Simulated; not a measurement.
## WSeS (model structure): what the settings do to the optical spectrum

Aim: to see which settings the spectrum of WSeS (model structure) depends on, and what each costs. The cell was made here by substitution or stacking, whether or not such a phase is known.

Main program and level: unnamed code; DFT, PBE, plane-wave PAW, default files, scalar-relativistic, independent-particle optical response without local fields.

In doubt: masses and optical values from hybrid runs of this build are listed as unsure, which bears on optical spectra.

### 1. Starting point

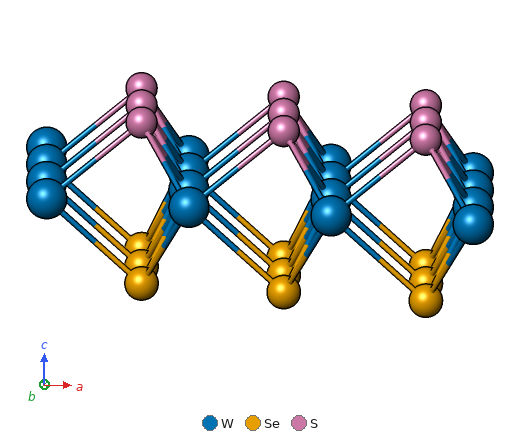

The starting structure, seen nearly edge on (tungsten blue, selenium orange, sulfur pink). 3×3×1 cells are drawn. Bonds to atoms that aren't drawn are left out. Some periodic images of atoms are drawn too.

The cell holds 3 atoms: 1 W, 1 Se and 1 S. Its edges and angles: a = 3.314 Å, b = 3.314 Å, c = 30.335 Å, α = 90.0°, β = 90.0°, γ = 120.0°. All Mo replaced by W in a single layer of MoSeS. Vacuum lies along c. The height across the vacuum is the one that the program set for its solve, not the one typed.

Coordinates:

```cif
data_structure
_symmetry_space_group_name_H-M 'P 1'
_symmetry_Int_Tables_number 1
_cell_length_a 3.3143
_cell_length_b 3.3143
_cell_length_c 30.3349
_cell_angle_alpha 90.000
_cell_angle_beta 90.000
_cell_angle_gamma 120.000
_cell_volume 288.57
loop_
_atom_site_label
_atom_site_type_symbol
_atom_site_fract_x
_atom_site_fract_y
_atom_site_fract_z
_atom_site_occupancy
W1 W 0.00000 0.00000 0.31946 1
Se2 Se 0.66667 0.33333 0.26272 1
S3 S 0.66667 0.33333 0.37043 1
```

### 2. Relaxation

Spectra hang on bond lengths, so the cell is first brought to its minimum.

This step: DFT, PBE, plane-wave PAW, default files, scalar-relativistic, relaxation.

The input, input.yaml:

```yaml
crystal:
  lattice:
    - [3.31430033, 0.0, 0.0]
    - [-1.65715017, 2.87026829, 0.0]
    - [0.0, 0.0, 19.20653151]
  atoms:
    - { symbol: W, position: [0.0, 0.0, 0.50454978] }
    - { symbol: Se, position: [0.66666667, 0.33333333, 0.41493916] }
    - { symbol: S, position: [0.66666667, 0.33333333, 0.58506084] }
  periodic: [true, true, false]
kpoints:
  mp_grid: { grid: [9, 9, 1] }
scf:
  occupations: { method: fermi_dirac, width: 0.05 }
hamiltonian:
  xc: pbe
  pseudopotentials: { kind: paw }
output:
  forces: true
  stress: true
relax:
  f_tol: 0.02
  max_steps: 50
  cell: {}
```

On the command line:

```console
dft run input.yaml --threads 4 --pin off --max-ram 8192MiB --backend cpu --events-out ev --progress --plain --runs-dir out
```

Numbers of over 12 decimals in the logs are rounded to 6 here.

What it wrote:

```text
[...]
F+E_penalty+E_count = -16758.01820770 eV   max|allowed force component| = 9.311e-3 eV/Å   (the final SCF, on the basis selected at the relaxed cell)
  cell:  # Å, volume = 277.9893 Å³
    - [3.252950, 2.833315647015171e-9, 0]
    - [-1.626475, 2.817138, 0]
    - [0, 0, 30.334895]
  atoms:
    - { symbol: W, position: [0, 3.700743401629999e-17, 0.319462] }
    - { symbol: Se, position: [0.666667, 0.333333, 0.263016] }
    - { symbol: S, position: [0.666667, 0.333333, 0.370128] }
[key lines of the parts left out:]
SCF converged after 7 iterations
Free energy (F): -16758.018208 eV
Fermi energy:    -4.574192 eV
P = ½ c Tr σ = -0.0147 N/m
```

The job ended after 12 s (4 threads of Intel Xeon Platinum 8375C at 2.90GHz (Ice Lake), shared host; peak memory 0.64 GiB).

With the open boundary the program solves in a cell lengthened to 30.3 Å along the normal; volumes below are of that cell.

Step by step:

```csv
step,energy less that of the first step (eV),largest force component (eV/Å),volume (Å³)
1,0.0000,0.5399,288.57
2,-0.0331,0.6632,275.59
3,-0.0472,0.1228,276.87
4,-0.0479,0.0320,278.63
5,-0.0481,0.0093,277.99
6*,-0.0478,0.0093,277.99
```

Relaxation steps marked * repeat the geometry before them on a plane-wave basis chosen anew for their cell, so energy and pressure can jump there.

The run keeps the 6 symmetry operations that it works with, so distortions that break them were not tested.

```
cell as run  before  after  change
      a (Å)   3.314  3.253  -1.9 %
      b (Å)   3.314  3.253  -1.9 %
```

The relaxed structure:

```xyz
3
Lattice="3.2530 0.0000 0.0000 -1.6265 2.8171 0.0000 0.0000 0.0000 30.3349" Properties=species:S:1:pos:R:3
W     0.0000    0.0000    9.6908
Se    1.6265    0.9390    7.9786
S     1.6265    0.9390   11.2278
```

The relaxation ends with a largest force component of 0.0093 eV/Å.

### 3. Spectrum

The spectrum is a sum over vertical transitions between filled and empty bands at the fixed density, so many empty bands are needed.

This step: DFT, PBE, plane-wave PAW, default files, scalar-relativistic, independent-particle optical response without local fields.

The input, input.yaml:

```yaml
crystal:
  lattice:
    - [3.252950446, 2.8e-09, 0.0]
    - [-1.6264752255, 2.8171377221, 0.0]
    - [0.0, 0.0, 30.3348948149]
  atoms:
    - { symbol: W, position: [0.0, 0.0, 0.3194617807] }
    - { symbol: Se, position: [0.6666666667, 0.3333333333, 0.2630160237] }
    - { symbol: S, position: [0.6666666667, 0.3333333333, 0.3701275345] }
  periodic: [true, true, false]
kpoints:
  mp_grid: { grid: [9, 9, 1] }
scf:
  occupations: { method: fixed }
hamiltonian:
  xc: pbe
  pseudopotentials: { kind: paw }
output:
  optics:
    e_range: [0, 12]
    de: 0.05
    sigma: 0.05
    nscf_kmesh: { grid: [18, 18, 1] }
    bands: { spectra_wanted_up_to: 12 }
```

What it wrote:

```text
[...]
Crystal: 3 atoms, lattice volume = 277.989 Å³
Basis set: ecut = 420 eV, 5537 PW (Γ)
Bands: 22, of which v1, the nominal top of the filled ones, is band 18 counted from 1 (17 counted from 0)
[...]
k-points: 12 of 81 (time reversal used)
[...]
SCF 1 converged in 12 iterations: F = -16758.018182 eV  dr2 = 2.94e-12
[...]
SCF converged after 12 iterations
Free energy (F): -16758.018182 eV
[...]
Fermi energy:    -5.425240 eV
[...]
(head of the table of spectra)
# eps_inf(xx yy zz) = 3.960228 3.960228 2.560295
# eps_inf_bands = all
# eps_inf_summed_bands(xx yy zz) = 3.942271 3.942271 2.544177
# eps_inf_completed(xx yy zz) = 3.960228 3.960228 2.560295
# k_sum = mesh_cells
# eps2_relative_error = 0.0006
# eps_inf_relative_error = 0.0039
# f_sum_n_eff(xx yy zz) = 21.574621 21.574621 21.881610 of n_electrons = 36.000000
# f_sum_n_eff_momentum_only(xx yy zz) = 20.774875 20.774875 21.047409
# n_bands = 53
# n_bands_set_by = photon_energy
# valid_up_to_ev = 16.177836
# evaluated_top_ev = 95.600000
# all_electron_strengths = true
# band_completion = completed
# lanczos_steps = 8
# wanted_up_to_ev = 12.000000
# change_inside_cells = 0.0003 (estimated)
```

Wall time 40 s (4 threads); peak memory 1.4 GiB.

This step gave:

- static polarisability along x: 7.146 Å
- onset (0.5 % absorbance, or the direct gap if higher): 1.694 eV
- strongest absorbance peak: 3.047 eV
- peak absorbance: 24.38 %
- least direct gap on the mesh: 1.694 eV
- bands summed: 53
- spectra valid up to: 16.18 eV
- program's estimate of the k-sum error in Im epsilon: 0.06 %
- electrons in the f-sum: 21.57

The absorbance of the free sheet, E ∥ x or y has structure finer than the step of the table below, so its rows give means over 1 eV, whole bins alone (the curve runs from 0 to 12 eV). Peaks (eV: height): 2.5: 19.3, 3.0: 24.4, 3.5: 18.2, 4.0: 21.4, 5.4: 19.0, 6.4: 19.8, 7.0: 20.3.

Absorbance of the free sheet, E ∥ x or y against photon energy; means over each step:

| photon energy (eV) | absorbance of the free sheet, E ∥ x or y (%) |
| --- | --- |
| 1 | 0 |
| 2 | 3.96 |
| 3 | 16.9 |
| 4 | 16.9 |
| 5 | 15.1 |
| 6 | 15.9 |
| 7 | 12.9 |
| 8 | 10.1 |
| 9 | 9.98 |
| 10 | 12.2 |
| 11 | 13.3 |

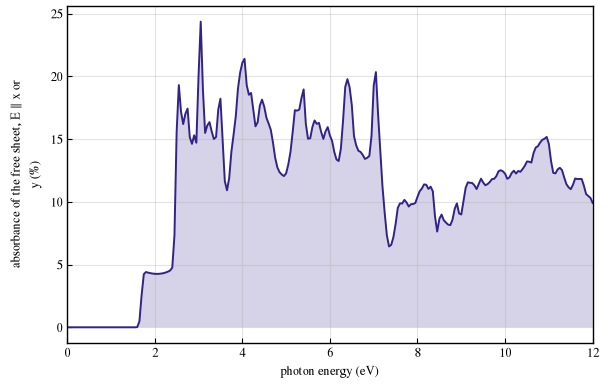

Absorbance of the free sheet, E ∥ x or y against photon energy.

### 4. PBE on a coarse mesh, 8×8×1

A hybrid is affordable only on a coarse mesh and without interpolation, so the base functional is run as a yardstick in that way too.

input.yaml, the sections that differ from step 3:

```yaml
kpoints:
  mp_grid: { grid: [5, 5, 1] }
scf:
  occupations: { method: fixed }
  n_extra_bands: 16
output:
  optics:
    e_range: [0, 12]
    de: 0.05
    sigma: 0.15
    nscf_kmesh: { grid: [8, 8, 1] }
    kdotp_interpolation: "off"
    bands: scf
# crystal, hamiltonian: as in step 3
```

What it wrote:

```text
[...]
Crystal: 3 atoms, lattice volume = 277.989 Å³
Basis set: ecut = 420 eV, 5537 PW (Γ)
Bands: 34, of which v1, the nominal top of the filled ones, is band 18 counted from 1 (17 counted from 0)
[...]
k-points: 5 of 25 (time reversal used)
[...]
SCF 1 converged in 13 iterations: F = -16758.017414 eV  dr2 = 3.01e-12
[...]
SCF converged after 13 iterations
Free energy (F): -16758.017414 eV
[...]
Fermi energy:    -5.477491 eV
[...]
(head of the table of spectra)
# eps_inf(xx yy zz) = 3.900851 3.900851 2.494606
# eps_inf_bands = summed_by_request
# eps_inf_summed_bands(xx yy zz) = 3.900851 3.900851 2.494606
# k_sum = mesh_points (output.optics.kdotp_interpolation: off)
# eps_inf_relative_error = 0.0299
# f_sum_n_eff(xx yy zz) = 18.823642 18.823642 19.036543 of n_electrons = 36.000000
# f_sum_n_eff_momentum_only(xx yy zz) = 17.940105 17.940105 18.100792
# n_bands = 34
# valid_up_to_ev = 10.185672
# loss_band_truncation_warned_of = loss_summed_bands_zz
# evaluated_top_ev = 86.600000
# all_electron_strengths = true
```

The job ended after 4.7 s (4 threads; peak memory 0.6 GiB).

Read-outs, printed or worked out from the files:

| Quantity | Value |
| --- | --- |
| static polarisability along x | 7.003 Å |
| least direct gap on the mesh | 2.078 eV |
| bands summed | 34 |
| spectra valid up to | 10.19 eV |
| electrons in the f-sum | 18.82 |

The sum runs over mesh points 0.28 Å⁻¹ apart with no interpolation, so peaks are partly noise of the mesh and static values carry its error.

The runs together. Absorbance of the free sheet against photon energy; read off at these points:

| photon energy (eV) | base run (%) | PBE on a coarse mesh, 8×8×1 (%) |
| --- | --- | --- |
| 1.0 | 0 | 0 |
| 2.0 | 4.26 | 9.81 |
| 2.6 | 17.2 | 14.1 |
| 3.0 | 20.0 | 20.5 |
| 4.0 | 21.1 | 20.8 |
| 4.8 | 12.7 | 23.6 |
| 5.0 | 12.3 | 10.3 |
| 6.0 | 15.3 | 14.8 |
| 6.4 | 19.8 | 17.3 |
| 7.0 | 19.3 | 18.2 |
| 8.0 | 10.4 | 9.09 |
| 9.0 | 8.99 | 11.5 |
| 10.0 | 12.2 | 10.0 |
| 11.0 | 14.6 | - |
| 12.0 | 9.91 | - |

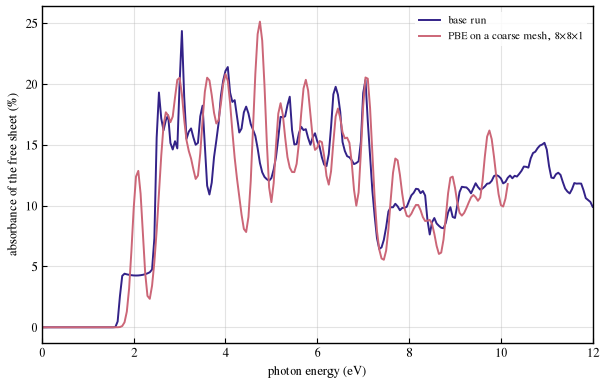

Absorbance of the free sheet against photon energy.

The static polarisability goes from 7.15 to 7.00 Å and the least direct gap goes from 1.69 to 2.08 eV, in 12 % of the base run's time. The lines are 0.15 eV wide here and 0.05 eV there, which moves peaks by itself.

### 5. Hybrid HSE06

With a share of exact exchange the empty bands move up; the electron-hole attraction is still left out at this level.

This step: DFT, HSE06, plane-wave PAW, default files, scalar-relativistic, independent-particle optical response without local fields.

input.yaml: that of step 4 with these lines changed.

```diff
@@ -16,3 +16,3 @@
 hamiltonian:
-  xc: pbe
+  xc: hse06
   pseudopotentials: { kind: paw }
@@ -23,4 +23,3 @@
     sigma: 0.15
-    nscf_kmesh: { grid: [8, 8, 1] }
-    kdotp_interpolation: "off"
+    nscf_kmesh: { grid: [9, 9, 1] }
     bands: scf
```

What it wrote:

```text
[...]
Crystal: 3 atoms, lattice volume = 277.989 Å³
Basis set: ecut = 420 eV, 5537 PW (Γ)
Bands: 34, of which v1, the nominal top of the filled ones, is band 18 counted from 1 (17 counted from 0)
[...]
k-points: 5 of 25 (time reversal used)
[...]
SCF 4 converged in 4 iterations: F = -16760.990698 eV  dr2 = 6.40e-12
[...]
Free energy (F): -16760.990698 eV
[...]
Fermi energy:    -5.906389 eV
[...]
(head of the table of spectra)
# eps_inf(xx yy zz) = 3.276714 3.276714 2.230292
# eps_inf_bands = summed_by_request
# eps_inf_summed_bands(xx yy zz) = 3.276714 3.276714 2.230292
# k_sum = mesh_points (a hybrid's exchange is known at the k-points alone)
# f_sum_n_eff(xx yy zz) = 20.827945 20.827945 20.938207 of n_electrons = 36.000000
# f_sum_n_eff_momentum_only(xx yy zz) = 15.717927 15.717927 15.815668
# n_bands = 34
# valid_up_to_ev = 7.786358
# loss_band_truncation_warned_of = loss_summed_bands_xx loss_summed_bands_yy loss_summed_bands_zz
# evaluated_top_ev = 91.250000
# all_electron_strengths = true
```

Run time: 9.1 min. Hardware: 4 threads; peak memory 2.8 GiB; 32 min of CPU time.

Read-outs, printed or worked out from the files:

```
static polarisability along x : 5.496 Å
least direct gap on the mesh  : 2.153 eV
spectra valid up to           : 7.786 eV
electrons in the f-sum        : 20.83
```

The sum runs over mesh points 0.25 Å⁻¹ apart with no interpolation, so peaks are partly noise of the mesh and static values carry its error.

The runs together. Absorbance of the free sheet against photon energy; read off at these points:

```csv
photon energy (eV),yardstick (%),hybrid HSE06 (%)
1.50,0,0
2.00,9.81,2.25
2.50,7.93,0.0387
3.00,20.5,14.7
3.50,17.0,13.5
3.60,20.5,16.6
4.00,20.8,9.26
4.50,9.07,17.7
4.75,25.1,17.8
5.00,10.3,14.6
5.50,12.8,24.1
6.00,14.8,15.0
6.50,17.2,20.1
6.60,15.5,23.0
7.00,18.2,10.9
7.50,6.31,19.8
8.00,9.09,-
8.50,8.51,-
9.00,11.5,-
9.50,10.4,-
10.00,10.0,-
```

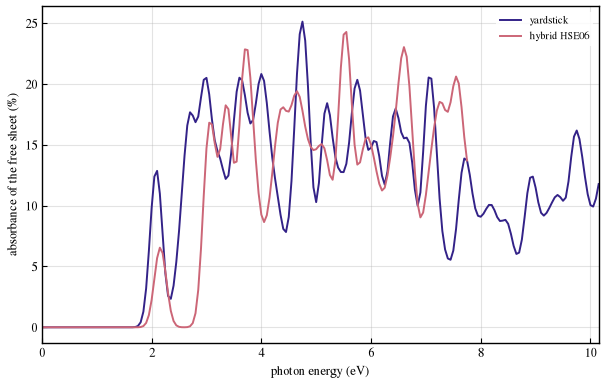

Absorbance of the free sheet against photon energy.

Against “PBE on a coarse mesh, 8×8×1”: The static polarisability goes from 7.00 to 5.50 Å and the least direct gap goes from 2.08 to 2.15 eV, at 115 times that run's time.

### 6. Sum at the mesh points, 16×16×1

How good is the plain sum over mesh points?

This step: DFT, PBE, plane-wave PAW, default files, scalar-relativistic, independent-particle optical response without local fields.

input.yaml: that of step 5 with these lines changed.

```diff
@@ -11,8 +11,7 @@
 kpoints:
-  mp_grid: { grid: [5, 5, 1] }
+  mp_grid: { grid: [9, 9, 1] }
 scf:
   occupations: { method: fixed }
-  n_extra_bands: 16
 hamiltonian:
-  xc: hse06
+  xc: pbe
   pseudopotentials: { kind: paw }
@@ -22,4 +21,5 @@
     de: 0.05
-    sigma: 0.15
-    nscf_kmesh: { grid: [9, 9, 1] }
-    bands: scf
+    sigma: 0.05
+    nscf_kmesh: { grid: [16, 16, 1] }
+    kdotp_interpolation: "off"
+    bands: { spectra_wanted_up_to: 12 }
```

What it wrote:

```text
[...]
Crystal: 3 atoms, lattice volume = 277.989 Å³
Basis set: ecut = 420 eV, 5537 PW (Γ)
Bands: 22, of which v1, the nominal top of the filled ones, is band 18 counted from 1 (17 counted from 0)
[...]
k-points: 12 of 81 (time reversal used)
[...]
SCF 1 converged in 12 iterations: F = -16758.018182 eV  dr2 = 2.94e-12
[...]
SCF converged after 12 iterations
Free energy (F): -16758.018182 eV
[...]
Fermi energy:    -5.425240 eV
[...]
(head of the table of spectra)
# eps_inf(xx yy zz) = 3.959536 3.959536 2.560280
# eps_inf_bands = all
# eps_inf_summed_bands(xx yy zz) = 3.941533 3.941533 2.544137
# eps_inf_completed(xx yy zz) = 3.959536 3.959536 2.560280
# k_sum = mesh_points (output.optics.kdotp_interpolation: off)
# eps_inf_relative_error = 0.0025
# f_sum_n_eff(xx yy zz) = 21.567585 21.567585 21.876766 of n_electrons = 36.000000
# f_sum_n_eff_momentum_only(xx yy zz) = 20.772424 20.772424 21.047214
# n_bands = 53
# n_bands_set_by = photon_energy
# valid_up_to_ev = 16.237581
# evaluated_top_ev = 95.500000
# all_electron_strengths = true
# band_completion = completed
# lanczos_steps = 8
# wanted_up_to_ev = 12.000000
```

The job ended after 20 s (4 threads; peak memory 0.91 GiB).

Read-outs, printed or worked out from the files:

| Quantity | Value |
| --- | --- |
| static polarisability along x | 7.144 Å |
| least direct gap on the mesh | 1.820 eV |
| bands summed | 53 |
| spectra valid up to | 16.24 eV |
| electrons in the f-sum | 21.57 |

The sum runs over mesh points 0.14 Å⁻¹ apart with no interpolation, so peaks are partly noise of the mesh and static values carry its error.

The absorbance of the free sheet has structure finer than the step of the table below, so its rows give means over 0.5 eV, whole bins alone (the curve runs from 0 to 12 eV). Peaks (eV: height): base run 2.55: 19.3, 3.05: 24.4, 3.50: 18.2, 4.05: 21.4, 5.40: 19.0, 6.40: 19.8, 7.05: 20.3; sum at the mesh points, 16×16×1 3.05: 22.2, 3.20: 22.9, 3.95: 23.7, 4.25: 25.0, 4.50: 23.3, 5.35: 24.7, 6.40: 23.6.

The runs together. The absorbance of the free sheet by photon energy; means over each step:

```csv
photon energy (eV),base run (%),"sum at the mesh points, 16×16×1 (%)"
1.0,0,0
1.5,0.518,0.0978
2.0,4.30,4.07
2.5,11.7,12.1
3.0,17.2,17.4
3.5,14.6,14.2
4.0,18.6,17.8
4.5,16.5,15.8
5.0,13.7,13.4
5.5,16.6,17.1
6.0,14.8,15.2
6.5,16.4,16.0
7.0,14.9,14.9
7.5,8.47,7.75
8.0,10.5,10.8
8.5,9.08,8.98
9.0,10.0,9.65
9.5,11.5,11.9
10.0,12.2,12.0
10.5,13.1,12.8
11.0,13.8,13.9
11.5,11.7,12.1
```

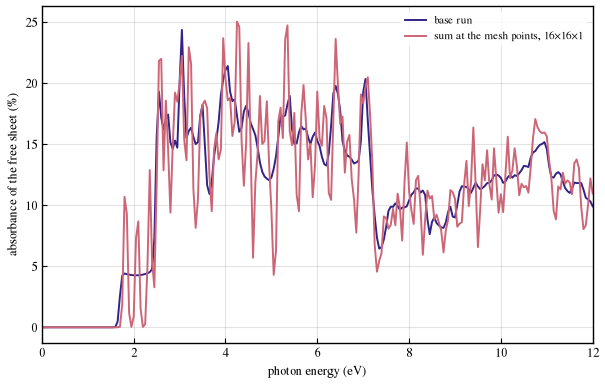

Absorbance of the free sheet against photon energy.

The static polarisability hardly moves (7.146 to 7.144 Å) and the least direct gap goes from 1.69 to 1.82 eV, in 51 % of the base run's time.

[end of part 1 of 2]

[Logs are printed without paths, hosts, clocks, repeated set-up lines and the standing remarks that a program may print on its own settings, such as how far it seeks lower states.]

[Hosts, paths, dates, database ids (printed as entryN), source tags and the programs' standing remarks are cut or masked in the printed files.]
